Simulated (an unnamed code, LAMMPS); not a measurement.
# Local environments in liquid methanol at 298 K (108 atoms)

Density of this cell: 0.791 g/cm³. The cell holds 108 atoms: 18 C, 18 O and 72 H. Its edges and angles: a = 10.658 Å, b = 10.658 Å, c = 10.658 Å, α = 90.0°, β = 90.0°, γ = 90.0°. 18 methanol placed at random, at 0.791 g/cm³; overlaps pushed apart, then 10 ps at 398 K with MMFF94 bonds, angles, torsions, charges and radii (Halgren, J. Comput. Chem. 17, 490 (1996)) in harmonic and 12-6 forms. Snapshot after 20 ps at 298 K and fixed volume. The starting density is a measured one.

Computed with the unnamed code: Kohn-Sham DFT, PBE+D4, PAW (set soft_2), plane waves; cutoff 420 eV, Γ point, fixed occupations. Geometry: the geometry as built.

The whole cell was solved; only parts of it are printed.

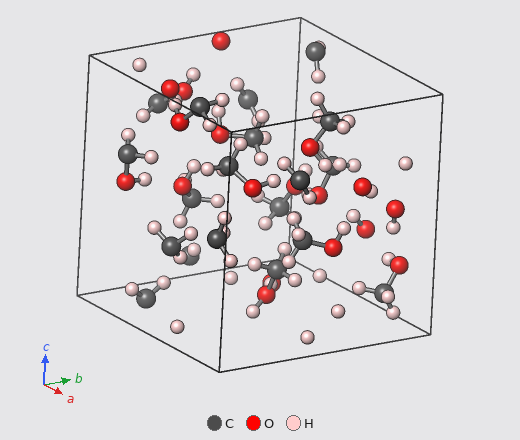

The whole cell (carbon dark grey, oxygen red, hydrogen pink). Bonds to atoms that aren't drawn are left out. Some periodic images of atoms are drawn too.

A closer look about C61, which bears the longest force: 24 atoms, nearest first, numbered in the order of the input, with positions taken from that point.

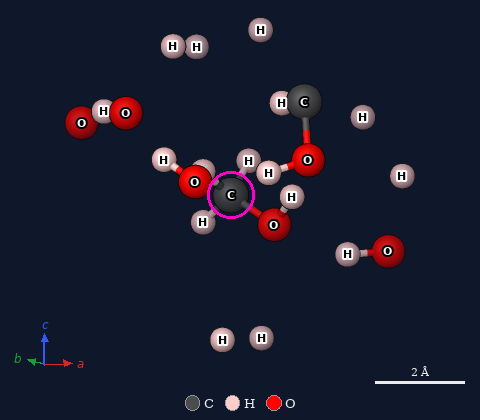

The atoms of the table, within 3.9 Å (arrows a, b, c point along x, y, z); some may hide others; the central atom is ringed.

| atom | x | y | z | distance (Å) | bonds | Löwdin charge (e) | Fx | Fy | Fz (eV/Å) |
| --- | --- | --- | --- | --- | --- | --- | --- | --- | --- |
| C61 | 0.00 | 0.00 | 0.00 | 0.00 | 4 | -0.24 | -0.22 | -1.05 | 2.90 |
| H64 | -0.31 | 0.71 | -0.69 | 1.04 | 1 | 0.22 | -0.41 | 1.15 | -1.81 |
| H65 | 0.69 | 0.49 | 0.71 | 1.10 | 1 | 0.17 | 0.19 | 0.11 | -0.11 |
| H63 | -0.88 | -0.29 | 0.60 | 1.10 | 1 | 0.18 | -0.15 | 0.37 | -0.03 |
| O62 | 0.52 | -1.17 | -0.56 | 1.40 | 2 | -0.52 | 1.00 | -1.16 | -0.50 |
| H66 | 0.58 | -1.88 | 0.16 | 1.97 | 1 | 0.38 | -0.20 | 0.39 | -0.75 |
| H88 | 0.30 | -1.78 | 2.30 | 2.92 | 1 | 0.17 | -0.08 | 0.53 | 0.95 |
| H36 | 2.39 | -1.23 | -1.28 | 2.98 | 1 | 0.39 | 0.06 | 0.46 | 0.63 |
| H4 | 0.86 | -0.08 | -3.28 | 3.39 | 1 | 0.20 | 0.01 | -0.78 | 1.21 |
| H90 | -0.77 | -3.27 | 0.90 | 3.47 | 1 | 0.38 | -0.32 | 0.08 | 0.09 |
| O74 | -2.97 | -0.41 | 2.00 | 3.60 | 2 | -0.53 | -0.60 | 0.21 | -1.62 |
| O86 | 0.16 | -3.41 | 1.18 | 3.61 | 2 | -0.53 | 0.35 | -0.84 | -1.39 |
| H78 | -3.01 | 0.58 | 1.92 | 3.62 | 1 | 0.38 | 0.01 | -0.30 | -0.99 |
| H42 | -2.82 | -2.06 | 1.12 | 3.67 | 1 | 0.40 | 0.16 | 0.82 | 0.52 |
| O38 | -2.41 | -2.82 | 0.68 | 3.77 | 2 | -0.50 | 0.67 | -0.14 | 0.61 |
| C85 | 0.30 | -2.86 | 2.45 | 3.78 | 4 | -0.21 | 1.11 | 0.27 | -0.23 |
| O104 | -2.68 | 2.29 | 1.46 | 3.81 | 2 | -0.52 | 0.37 | -2.18 | -0.46 |
| H77 | -1.65 | -0.10 | 3.45 | 3.83 | 1 | 0.18 | -0.54 | -0.56 | 0.94 |
| H95 | 3.44 | 0.21 | 1.67 | 3.83 | 1 | 0.21 | -1.61 | 0.59 | -0.53 |
| O32 | 3.37 | -1.36 | -1.22 | 3.83 | 2 | -0.51 | -1.10 | 1.96 | 1.61 |
| H29 | 0.22 | 2.30 | 3.12 | 3.88 | 1 | 0.19 | -1.28 | 0.23 | -0.37 |
| H28 | 1.10 | 0.88 | 3.65 | 3.91 | 1 | 0.21 | 0.19 | -0.77 | 0.06 |
| H96 | 3.43 | -1.80 | 0.55 | 3.92 | 1 | 0.40 | -0.43 | -0.60 | -1.69 |
| H81 | -1.24 | -2.16 | -3.03 | 3.92 | 1 | 0.19 | 0.21 | 0.23 | -0.65 |

The column of bonds counts only the pairs H-C within 1.34 Å, H-O within 1.21 Å, C-O within 1.73 Å; other neighbours, such as metal atoms beside each other in a compound, aren't counted, and periodic images can show an atom twice.

The surroundings of H94, picked at random, nearest first, numbered as they follow in the input and with coordinates relative to it.

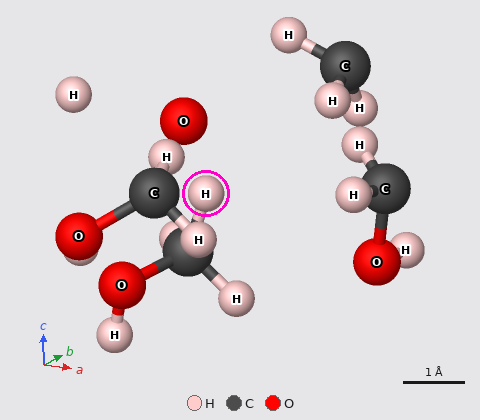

The atoms of the table, within 3.9 Å (arrows a, b, c point along x, y, z); some may hide others; the central atom is ringed.

| atom | x | y | z | distance (Å) | bonds | Löwdin charge (e) | Fx | Fy | Fz (eV/Å) |
| --- | --- | --- | --- | --- | --- | --- | --- | --- | --- |
| H94 | 0.00 | 0.00 | 0.00 | 0.00 | 1 | 0.20 | 1.06 | -0.41 | 1.47 |
| C91 | -0.31 | -0.12 | -1.00 | 1.05 | 4 | -0.25 | 0.95 | -0.48 | -1.70 |
| H95 | -1.00 | 0.67 | -1.08 | 1.62 | 1 | 0.21 | -1.61 | 0.59 | -0.53 |
| H93 | 0.48 | 0.08 | -1.76 | 1.83 | 1 | 0.19 | 0.13 | 0.20 | 0.78 |
| O92 | -0.76 | -1.46 | -1.28 | 2.09 | 2 | -0.52 | -0.20 | 1.05 | 1.50 |
| H57 | 0.44 | -1.90 | 1.19 | 2.29 | 1 | 0.18 | 0.90 | -0.64 | 0.21 |
| H53 | 1.09 | 2.26 | 1.13 | 2.75 | 1 | 0.20 | 0.47 | -1.55 | -0.82 |
| H96 | -1.01 | -1.35 | -2.20 | 2.77 | 1 | 0.40 | -0.43 | -0.60 | -1.69 |
| H60 | -0.73 | -2.77 | -0.28 | 2.88 | 1 | 0.38 | 0.20 | 0.15 | -0.31 |
| H76 | 2.77 | 0.38 | 1.11 | 3.01 | 1 | 0.17 | -0.15 | -0.06 | 1.34 |
| C55 | 0.82 | -2.92 | 0.90 | 3.16 | 4 | -0.21 | -1.62 | -0.34 | -0.12 |
| O74 | 3.24 | 0.05 | -0.75 | 3.33 | 2 | -0.53 | -0.60 | 0.21 | -1.62 |
| H58 | 1.65 | -2.91 | 0.21 | 3.35 | 1 | 0.20 | 0.85 | 0.41 | -0.06 |
| H78 | 3.20 | 1.04 | -0.83 | 3.46 | 1 | 0.38 | 0.01 | -0.30 | -0.99 |
| O56 | -0.28 | -3.53 | 0.18 | 3.54 | 2 | -0.53 | -0.65 | -0.37 | -0.06 |
| H52 | -0.21 | 3.04 | 1.87 | 3.58 | 1 | 0.20 | -0.37 | 0.39 | 0.70 |
| C49 | 0.76 | 3.22 | 1.42 | 3.60 | 4 | -0.24 | 0.09 | 0.80 | -1.19 |
| C73 | 3.56 | -0.14 | 0.59 | 3.62 | 4 | -0.21 | 1.18 | 1.14 | -0.47 |
| O26 | -2.20 | 2.89 | 0.17 | 3.64 | 2 | -0.54 | 0.93 | 1.11 | -0.85 |
| H28 | -3.35 | 1.33 | 0.90 | 3.71 | 1 | 0.21 | 0.19 | -0.77 | 0.06 |
| H75 | 3.61 | -1.20 | 0.78 | 3.88 | 1 | 0.19 | 0.05 | -0.64 | 0.56 |
| H51 | 0.62 | 3.84 | 0.51 | 3.92 | 1 | 0.17 | -0.18 | -0.25 | 0.14 |

The column of bonds counts only the pairs H-C within 1.34 Å, H-O within 1.21 Å, C-O within 1.73 Å; other neighbours, such as metal atoms beside each other in a compound, aren't counted, and periodic images can show an atom twice.

Length of the force by element:

| element | coordination | atoms | mean length of the force (eV/Å) | spread | least | most |
| --- | --- | --- | --- | --- | --- | --- |
| C | all | 18 | 1.89 | 0.529 | 0.868 | 3.10 |
| H | all | 72 | 1.03 | 0.494 | 0.140 | 2.37 |
| O | all | 18 | 1.48 | 0.520 | 0.749 | 2.76 |

Löwdin charges by element (they lack the spilled electrons, 0.035 e an atom on average):

| element | coordination | atoms | mean charge (e) | spread | least | most |
| --- | --- | --- | --- | --- | --- | --- |
| C | all | 18 | -0.222 | 0.0155 | -0.251 | -0.195 |
| H | all | 72 | 0.238 | 0.0868 | 0.143 | 0.401 |
| O | all | 18 | -0.520 | 0.0129 | -0.542 | -0.498 |

The force components of 0.80 eV/Å r.m.s. hold both thermal displacement and the mismatch between the potential that made the cell and DFT, above all in bond lengths inside molecules. The network of contacts between molecules at the start is that of the classical potential that made the cell, and needn't be the one that DFT or experiment would give. Only the Γ point is sampled, in a cell whose shortest periodic width is 11 Å. The Löwdin charges lack the electrons that the projection spills, 0.035 e an atom on average.

Cost of the run (unnamed code, SCF and DOS, PBE+D4, H4CO, 108 atoms, k-mesh 1×1×1, cutoff 420 eV): 9.6 s of wall time on 4 threads of Intel Xeon Platinum 8375C at 2.90GHz (Ice Lake), shared host.

[Hosts, paths, dates, database ids (printed as entryN), source tags and the programs' standing remarks are cut or masked in the printed files.]

[The MMFF94 radii named for the starting cell were scaled by 0.96; in molecules described by MMFF94, hydrogen bound to N, O or S took a small fixed 12-6 site in their place.]
